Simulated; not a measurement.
Run report: C$_{3}$H$_{7}$NOSi, molecular dynamics

System: C$_{3}$H$_{7}$NOSi, SMILES CO[SiH](C)C#N.
Method: RKS r2SCAN-rvv10/6-31G*.

The geometry comes from this level: PBE0-D4/def2-TZVP.

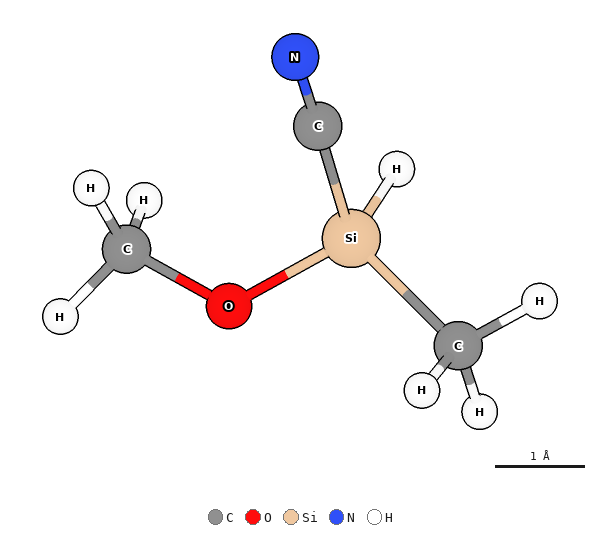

Figure 1. The structure as given in the input (ball-and-stick view, seen at a tilt).

Input file:
```yaml
crystal:
  periodic: [false, false, false]
  atoms:
    - {symbol: C, position_ang: [-2.060185, 0.664838, -0.332080]}
    - {symbol: O, position_ang: [-1.059348, -0.090124, 0.320189]}
    - {symbol: Si, position_ang: [0.443783, -0.319420, -0.265110]}
    - {symbol: C, position_ang: [1.437786, -1.278402, 0.956374]}
    - {symbol: C, position_ang: [1.225957, 1.356433, -0.513730]}
    - {symbol: N, position_ang: [1.690914, 2.399762, -0.664906]}
    - {symbol: H, position_ang: [-2.270618, 0.268285, -1.331085]}
    - {symbol: H, position_ang: [-1.764668, 1.714779, -0.423126]}
    - {symbol: H, position_ang: [-2.969872, 0.606040, 0.266025]}
    - {symbol: H, position_ang: [0.416583, -0.924382, -1.620451]}
    - {symbol: H, position_ang: [2.462179, -1.404425, 0.598278]}
    - {symbol: H, position_ang: [1.000076, -2.267541, 1.107503]}
    - {symbol: H, position_ang: [1.467812, -0.760444, 1.916819]}
basis:
  gaussian: {orbitals: "6-31G*"}
hamiltonian: {xc: {name: r2SCAN}, dispersion: rvv10}
md: {timestep: 1 fs, n_steps: 20, ensemble: nve, temperature: 700, initial_velocities: maxwell_boltzmann, seed: 876}
```

Machine: 4 threads of AMD EPYC, 15 GiB of memory available, shared host.

Run as:
```bash
dft run in.yaml --threads 4 --pin off --events-out ev --progress --plain --max-ram 10444MiB
```

What the program printed:
```
Functional definition: r2SCAN+rVV10
  name "r2SCAN+rVV10"
  cite "Furness, Kaplan, Ning, Perdew & Sun, J. Phys. Chem. Lett. 11, 8208 (2020) doi:10.1021/acs.jpclett.0c02405"
  cite "Furness, Kaplan, Ning, Perdew & Sun, J. Phys. Chem. Lett. 11, 9248 (2020) doi:10.1021/acs.jpclett.0c03077"
  cite "Vydrov & Van Voorhis, J. Chem. Phys. 133, 244103 (2010) doi:10.1063/1.3521275"
  cite "Sabatini, Gorni & de Gironcoli, Phys. Rev. B 87, 041108(R) (2013) doi:10.1103/PhysRevB.87.041108"
  cite "Ning et al., Phys. Rev. B 106, 075422 (2022) doi:10.1103/PhysRevB.106.075422"
  parent "r2scan"
  parameter k0 = 0.174
  parameter k1 = 0.065
  parameter a1 = 4.9479
  exchange = r2scan_x(k0 = k0, k1 = k1, a1 = a1)
  correlation = r2scan_c + rvv10(11.95, 0.0093)
1322 factors; their error is unknown
mean field evaluation 1: about -14622.9683 eV, gradient 7.0e1 eV
mean field evaluation 2: about -14605.9284 eV, gradient 1.1e2 eV
mean field evaluation 4: about -14633.0411 eV, gradient 9.9e0 eV
mean field evaluation 8: about -14633.2480 eV, gradient 2.4e-1 eV
mean field evaluation 16: about -14633.1581 eV, gradient 2.4e-4 eV
mean field -14633.15808105 eV, -537.7586407678 hartree, gradient 5.2e-5 eV, S^2 0.000000; 0 other end points of the search recorded, 0 dependent functions left out
the calculation of the forces begins
reference -14633.15808963 eV, -537.7586410829 hartree; 27, 27 occupied and 81, 81 virtual orbitals, 1322 factors
md step     0: t =     0.00 fs  T =   700.0 K  F+E_penalty+E_count = -14633.15808105 eV  E_kin = 0.995302 eV  conserved = -14632.16277906 eV  (29 SCF iters)
these checks for a lower state are left out or cut short: starts, cluster_reference, orbital_swaps, neighbouring_geometries, increment
1322 factors; their error is unknown
mean field -14633.06988838 eV, -537.7553997468 hartree, gradient 1.7e-5 eV, S^2 0.000000; 0 other end points of the search recorded, 0 dependent functions left out
[... from here on the field's lines of each further geometry are left out, up to the last ...]
md step     1: t =     1.00 fs  T =   641.4 K  F+E_penalty+E_count = -14633.06988838 eV  E_kin = 0.911993 eV  conserved = -14632.15789492 eV  (31 SCF iters)
md step     2: t =     2.00 fs  T =   530.5 K  F+E_penalty+E_count = -14632.90464261 eV  E_kin = 0.754314 eV  conserved = -14632.15032897 eV  (31 SCF iters)
md step     3: t =     3.00 fs  T =   439.7 K  F+E_penalty+E_count = -14632.77362813 eV  E_kin = 0.625179 eV  conserved = -14632.14844920 eV  (31 SCF iters)
md step     4: t =     4.00 fs  T =   391.8 K  F+E_penalty+E_count = -14632.70853084 eV  E_kin = 0.557014 eV  conserved = -14632.15151666 eV  (32 SCF iters)
md step     5: t =     5.00 fs  T =   360.5 K  F+E_penalty+E_count = -14632.66640569 eV  E_kin = 0.512597 eV  conserved = -14632.15380880 eV  (31 SCF iters)
md step     6: t =     6.00 fs  T =   322.4 K  F+E_penalty+E_count = -14632.61144047 eV  E_kin = 0.458357 eV  conserved = -14632.15308333 eV  (32 SCF iters)
md step     7: t =     7.00 fs  T =   286.0 K  F+E_penalty+E_count = -14632.55618935 eV  E_kin = 0.406698 eV  conserved = -14632.14949123 eV  (32 SCF iters)
md step     8: t =     8.00 fs  T =   288.2 K  F+E_penalty+E_count = -14632.55659073 eV  E_kin = 0.409794 eV  conserved = -14632.14679700 eV  (32 SCF iters)
md step     9: t =     9.00 fs  T =   350.4 K  F+E_penalty+E_count = -14632.64911191 eV  E_kin = 0.498209 eV  conserved = -14632.15090293 eV  (32 SCF iters)
md step    10: t =    10.00 fs  T =   431.8 K  F+E_penalty+E_count = -14632.77217185 eV  E_kin = 0.613921 eV  conserved = -14632.15825068 eV  (32 SCF iters)
md step    11: t =    11.00 fs  T =   463.7 K  F+E_penalty+E_count = -14632.81904418 eV  E_kin = 0.659370 eV  conserved = -14632.15967388 eV  (31 SCF iters)
md step    12: t =    12.00 fs  T =   431.9 K  F+E_penalty+E_count = -14632.76818780 eV  E_kin = 0.614142 eV  conserved = -14632.15404606 eV  (32 SCF iters)
md step    13: t =    13.00 fs  T =   387.1 K  F+E_penalty+E_count = -14632.69988318 eV  E_kin = 0.550352 eV  conserved = -14632.14953120 eV  (32 SCF iters)
md step    14: t =    14.00 fs  T =   372.4 K  F+E_penalty+E_count = -14632.68064404 eV  E_kin = 0.529531 eV  conserved = -14632.15111318 eV  (32 SCF iters)
md step    15: t =    15.00 fs  T =   377.4 K  F+E_penalty+E_count = -14632.69093179 eV  E_kin = 0.536670 eV  conserved = -14632.15426182 eV  (32 SCF iters)
md step    16: t =    16.00 fs  T =   371.3 K  F+E_penalty+E_count = -14632.68297722 eV  E_kin = 0.527908 eV  conserved = -14632.15506967 eV  (32 SCF iters)
md step    17: t =    17.00 fs  T =   344.5 K  F+E_penalty+E_count = -14632.64290680 eV  E_kin = 0.489778 eV  conserved = -14632.15312913 eV  (31 SCF iters)
md step    18: t =    18.00 fs  T =   319.4 K  F+E_penalty+E_count = -14632.60307285 eV  E_kin = 0.454091 eV  conserved = -14632.14898157 eV  (31 SCF iters)
md step    19: t =    19.00 fs  T =   336.1 K  F+E_penalty+E_count = -14632.62549568 eV  E_kin = 0.477854 eV  conserved = -14632.14764148 eV  (32 SCF iters)
the calculation of the forces begins
reference -14632.72540837 eV, -537.7427403400 hartree; 27, 27 occupied and 81, 81 virtual orbitals, 1322 factors
1322 factors; their error is unknown
mean field evaluation 192: about -14632.8172 eV, gradient 7.9e-2 eV
mean field -14632.72539966 eV, -537.7427400199 hartree, gradient 2.3e-5 eV, S^2 0.000000; 1 other end points of the search recorded, 0 dependent functions left out
the calculation of the forces begins
reference -14632.72540837 eV, -537.7427403400 hartree; 27, 27 occupied and 81, 81 virtual orbitals, 1322 factors
md step    20: t =    20.00 fs  T =   402.2 K  F+E_penalty+E_count = -14632.72539966 eV  E_kin = 0.571938 eV  conserved = -14632.15346210 eV  (31 SCF iters)
```

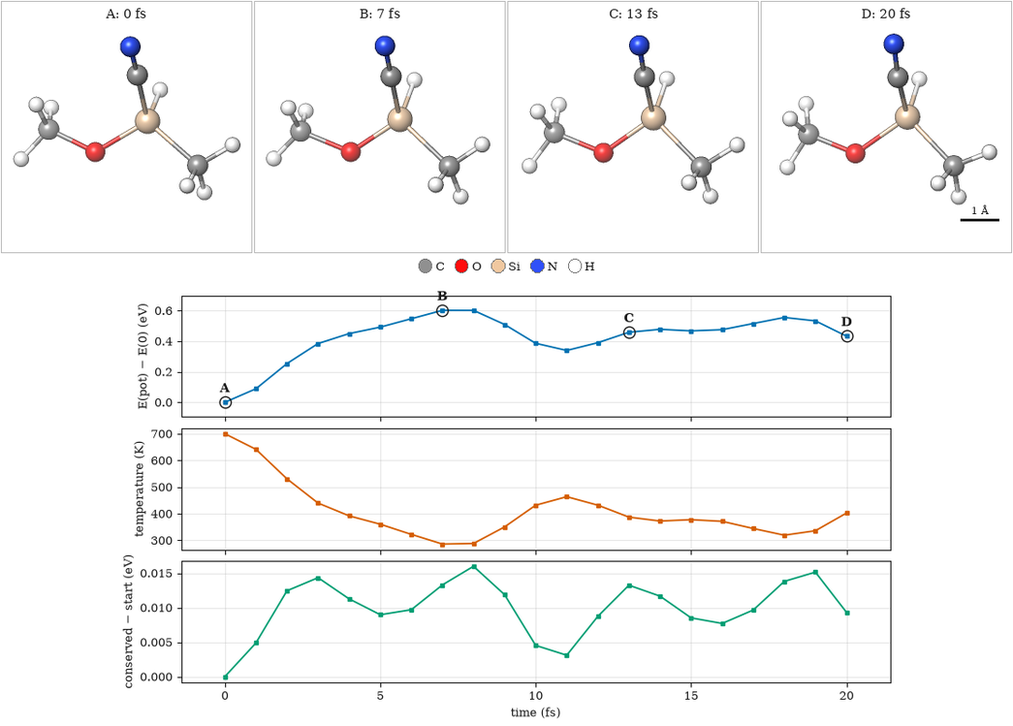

Figure 2. Frames of the molecular dynamics (ball-and-stick, seen at a tilt) above the curves, on which the letters mark them. The trajectory kept here has 21 frames over 20 fs. The temperature starts at 700 K, ranges from 286 to 700 K and averages 385 K over the second half. The potential energy ends 0.433 eV above its first value. The conserved quantity stays within 0.016 eV. After an unweighted best fit of the last frame on the first, the root-mean-square displacement is 0.20 Å, and H8 has moved furthest (0.33 Å).

```
Total energy: -14632.72540837 eV, -537.7427403400 hartree
Atom 0 at    -2.117279     0.577341    -0.247843 Å, force    -0.218820     1.911950    -0.244195 eV/Å
Atom 1 at    -1.087699    -0.139698     0.328909 Å, force     2.732201    -1.037214    -0.904175 eV/Å
Atom 2 at     0.472589    -0.281914    -0.356475 Å, force    -1.335751    -0.564602     0.729786 eV/Å
Atom 3 at     1.346520    -1.222392     0.992031 Å, force    -1.189488     0.049955     1.081982 eV/Å
Atom 4 at     1.266151     1.371490    -0.410895 Å, force     0.381882     0.901492    -0.783508 eV/Å
Atom 5 at     1.793769     2.369240    -0.728516 Å, force    -0.202562    -0.332503     0.406988 eV/Å
Atom 6 at    -2.281841     0.473892    -1.338546 Å, force    -0.067480    -0.597033     0.347603 eV/Å
Atom 7 at    -1.984910     1.661244    -0.085467 Å, force     0.289131     0.107205    -0.114973 eV/Å
Atom 8 at    -2.938304     0.345976     0.383223 Å, force    -1.607202    -0.452608    -0.062724 eV/Å
Atom 9 at     0.509853    -0.759715    -1.824575 Å, force    -0.133400     0.183984     0.959821 eV/Å
Atom 10 at     2.385877    -1.368877     0.846491 Å, force     1.286019    -0.379571    -0.452650 eV/Å
Atom 11 at     0.861307    -2.192122     1.266268 Å, force     0.290205     0.627915    -0.325774 eV/Å
Atom 12 at     1.296522    -0.566331     1.903721 Å, force    -0.224734    -0.418970    -0.638181 eV/Å
Dipole moment:    -0.282747    -0.543617     0.043201 e Å
```

Trajectory as extended XYZ (Å, eV, eV/Å), 8 of the 21 frames kept, from step=0 to step=20:
```
13
Properties=species:S:1:pos:R:3:forces:R:3 step=0 time_fs=0.0 energy=-14633.15808 temperature=700.0
C    -2.0602    0.6648   -0.3321   -0.1428   0.1381  -0.1442
O    -1.0593   -0.0901    0.3202   -0.2876  -0.1681   0.4605
Si    0.4438   -0.3194   -0.2651    0.3384   0.1232  -0.3200
C     1.4378   -1.2784    0.9564    0.0057  -0.0075  -0.0322
C     1.2260    1.3564   -0.5137   -0.7572  -1.7429   0.2567
N     1.6909    2.3998   -0.6649    0.7847   1.7717  -0.2560
H    -2.2706    0.2683   -1.3311   -0.0259  -0.0565  -0.1416
H    -1.7647    1.7148   -0.4231    0.0513   0.1456  -0.0099
H    -2.9699    0.6060    0.2660   -0.1023  -0.0192   0.0875
H     0.4166   -0.9244   -1.6205    0.0147  -0.0610  -0.0764
H     2.4622   -1.4044    0.5983    0.1429  -0.0357  -0.0114
H     1.0001   -2.2675    1.1075   -0.0351  -0.1348   0.0517
H     1.4678   -0.7604    1.9168    0.0133   0.0470   0.1352
13
Properties=species:S:1:pos:R:3:forces:R:3 step=3 time_fs=3.0 energy=-14632.77363 temperature=439.7
C    -2.0745    0.6715   -0.3120   -0.6661  -1.1060   0.2187
O    -1.0299   -0.1069    0.3173   -2.3920   0.5194   0.6238
Si    0.4387   -0.3046   -0.2791    1.4581  -0.8146  -1.1447
C     1.4110   -1.2746    0.9788    1.9962   0.4433  -2.2801
C     1.2294    1.3525   -0.4995   -0.8193  -1.8065   0.4008
N     1.7018    2.3851   -0.6738    0.9886   2.1810  -0.3513
H    -2.3015    0.2024   -1.2668    0.4480   0.3831  -0.8200
H    -1.7576    1.7190   -0.3766   -0.3474  -0.0547  -0.1051
H    -3.0857    0.5182    0.1694    1.3229   0.4636   0.5312
H     0.5007   -0.8428   -1.7223   -0.1782   0.1057   0.8244
H     2.4781   -1.4069    0.5477   -1.3834   0.3618   0.8912
H     1.0559   -2.2547    1.1583   -0.7068  -1.2187   0.1923
H     1.4214   -0.7252    1.8892    0.2792   0.5425   1.0186
13
Properties=species:S:1:pos:R:3:forces:R:3 step=6 time_fs=6.0 energy=-14632.61144 temperature=322.4
C    -2.0928    0.6704   -0.2913    0.2036  -1.9118  -0.9438
O    -1.0129   -0.1209    0.3177   -3.4420   0.8690   0.6636
Si    0.4380   -0.2922   -0.2964    1.7652  -1.4177  -0.8611
C     1.3962   -1.2685    0.9877   -0.2456  -0.3589   0.0999
C     1.2279    1.3375   -0.4827    0.6281   1.3500  -0.0717
N     1.7181    2.3824   -0.6846   -0.1866  -0.3742   0.1167
H    -2.2953    0.1711   -1.2644    0.6459   0.9549  -0.3078
H    -1.7784    1.7197   -0.3386   -0.4346  -0.1159  -0.1244
H    -3.1011    0.4669    0.1201    0.8172   0.4690   1.1883
H     0.5697   -0.7546   -1.7594   -0.3426  -0.0943   0.8060
H     2.3965   -1.3821    0.5644    0.4508   0.1552   0.3595
H     1.0610   -2.3184    1.2206   -0.1049   1.0397  -0.2650
H     1.3970   -0.6568    1.9282    0.2455  -0.5648  -0.6604
13
Properties=species:S:1:pos:R:3:forces:R:3 step=9 time_fs=9.0 energy=-14632.64911 temperature=350.4
C    -2.1090    0.6563   -0.2771    1.7523  -1.4694  -1.5057
O    -1.0141   -0.1304    0.3215   -3.0097   0.8839   0.3428
Si    0.4425   -0.2841   -0.3161    1.1939  -1.4042   0.6065
C     1.3799   -1.2643    0.9963   -1.3858  -0.0168   0.6244
C     1.2304    1.3312   -0.4663    1.3739   2.9262  -0.3723
N     1.7336    2.3781   -0.6947   -0.7531  -1.5423   0.4169
H    -2.2387    0.2165   -1.2901    0.1064   0.7538   0.0352
H    -1.8343    1.7121   -0.3102   -0.1784   0.0661   0.0304
H    -3.0538    0.4521    0.1703   -0.5344  -0.0252   1.2614
H     0.6102   -0.6759   -1.7333   -0.3642  -0.5113  -0.1412
H     2.3558   -1.3450    0.6097    1.8277  -0.1488  -0.2396
H     1.0524   -2.3100    1.2627   -0.0765   1.0774  -0.3785
H     1.3927   -0.6286    1.9232    0.0481  -0.5893  -0.6802
13
Properties=species:S:1:pos:R:3:forces:R:3 step=11 time_fs=11.0 energy=-14632.81904 temperature=463.7
C    -2.1137    0.6407   -0.2734    1.1807  -0.7974  -0.4742
O    -1.0241   -0.1340    0.3252   -2.0526   0.7489  -0.0461
Si    0.4477   -0.2811   -0.3285    0.6573  -1.1026   1.6765
C     1.3640   -1.2617    1.0043    1.0815   0.7338  -1.4698
C     1.2373    1.3381   -0.4568    0.8986   1.9551  -0.2177
N     1.7415    2.3704   -0.7002   -0.3160  -0.6192   0.2587
H    -2.1925    0.2842   -1.3075   -0.4318   0.1942  -0.0824
H    -1.8816    1.7089   -0.2907    0.0528   0.0905   0.2017
H    -3.0382    0.4444    0.2626   -0.0228  -0.0847   0.2320
H     0.6198   -0.6455   -1.7167   -0.3251  -0.7163  -0.7986
H     2.4081   -1.3258    0.6317   -0.1770  -0.1585   0.3265
H     1.0429   -2.2528    1.2734   -0.4652  -0.4995  -0.0687
H     1.3933   -0.6380    1.8871   -0.0805   0.2556   0.4620
13
Properties=species:S:1:pos:R:3:forces:R:3 step=14 time_fs=14.0 energy=-14632.68064 temperature=372.4
C    -2.1147    0.6134   -0.2692   -0.0986   0.5035   1.0062
O    -1.0474   -0.1363    0.3303   -0.2060   0.3222  -0.6309
Si    0.4569   -0.2792   -0.3426   -0.0691  -0.6917   1.8759
C     1.3479   -1.2529    1.0065    2.5329   0.9700  -2.0104
C     1.2518    1.3577   -0.4433   -0.6773  -1.1991   0.3425
N     1.7527    2.3576   -0.7075    1.0500   2.1297  -0.3810
H    -2.1580    0.3934   -1.3400   -0.8533  -0.4983   0.0268
H    -1.9467    1.7080   -0.2455    0.3233  -0.1786   0.3481
H    -3.0084    0.4274    0.4017    0.5818  -0.0820  -1.3924
H     0.6107   -0.6499   -1.7467   -0.3360  -0.5555  -0.4582
H     2.4615   -1.3099    0.6888   -1.5183  -0.2949   0.4269
H     0.9929   -2.2144    1.2872   -0.4650  -1.0192   0.0166
H     1.3874   -0.6276    1.8736   -0.2645   0.5938   0.8300
13
Properties=species:S:1:pos:R:3:forces:R:3 step=17 time_fs=17.0 energy=-14632.64291 temperature=344.5
C    -2.1158    0.5896   -0.2592   -0.0830   1.6451   0.1736
O    -1.0718   -0.1370    0.3320    1.6302  -0.3734  -0.9262
Si    0.4660   -0.2797   -0.3513   -0.7976  -0.5905   1.0623
C     1.3478   -1.2378    0.9965   -0.2609  -0.0508   1.0232
C     1.2621    1.3701   -0.4277   -1.0078  -1.8010   0.2520
N     1.7699    2.3567   -0.7168    1.2313   2.4338  -0.4577
H    -2.1929    0.4630   -1.3654   -0.6576  -0.7040   0.6929
H    -1.9846    1.6933   -0.1726    0.4608  -0.2343   0.1722
H    -2.9419    0.4015    0.4345   -0.7414  -0.3478  -1.0450
H     0.5730   -0.7002   -1.8110   -0.3070  -0.0908   0.6555
H     2.4058   -1.3194    0.7776    0.4653  -0.4747  -0.2713
H     0.9104   -2.2432    1.2972    0.4821   1.1509  -0.5404
H     1.3586   -0.5775    1.9162   -0.4143  -0.5625  -0.7912
13
Properties=species:S:1:pos:R:3:forces:R:3 step=20 time_fs=20.0 energy=-14632.72540 temperature=402.2
C    -2.1173    0.5773   -0.2478   -0.2188   1.9120  -0.2442
O    -1.0877   -0.1397    0.3289    2.7322  -1.0372  -0.9042
Si    0.4726   -0.2819   -0.3565   -1.3358  -0.5646   0.7298
C     1.3465   -1.2224    0.9920   -1.1895   0.0500   1.0820
C     1.2662    1.3715   -0.4109    0.3819   0.9015  -0.7835
N     1.7938    2.3692   -0.7285   -0.2026  -0.3325   0.4070
H    -2.2818    0.4739   -1.3385   -0.0675  -0.5970   0.3476
H    -1.9849    1.6612   -0.0855    0.2891   0.1072  -0.1150
H    -2.9383    0.3460    0.3832   -1.6072  -0.4526  -0.0627
H     0.5099   -0.7597   -1.8246   -0.1334   0.1840   0.9598
H     2.3859   -1.3689    0.8465    1.2860  -0.3796  -0.4526
H     0.8613   -2.1921    1.2663    0.2902   0.6279  -0.3258
H     1.2965   -0.5663    1.9037   -0.2247  -0.4190  -0.6382
```

Summary:

- outcome: finished
- mean temperature over the second half: 385 K
- trajectory: 20 steps, 20 fs
- ensemble: nve
- temperature in the input: 700 K
- time step: 1 fs
- potential energy (last step): −14632.7254 eV
- SCF solution under orbital rotations (last step): stable
- largest force (length of the vector) (last step): 3.059 eV/Å
- dipole moment (last step): 2.95 D
- wall time: 36 s (CPU time 2.2 min)
- peak memory: 0.22 GiB

Notes:

So short a trajectory is not equilibrated.
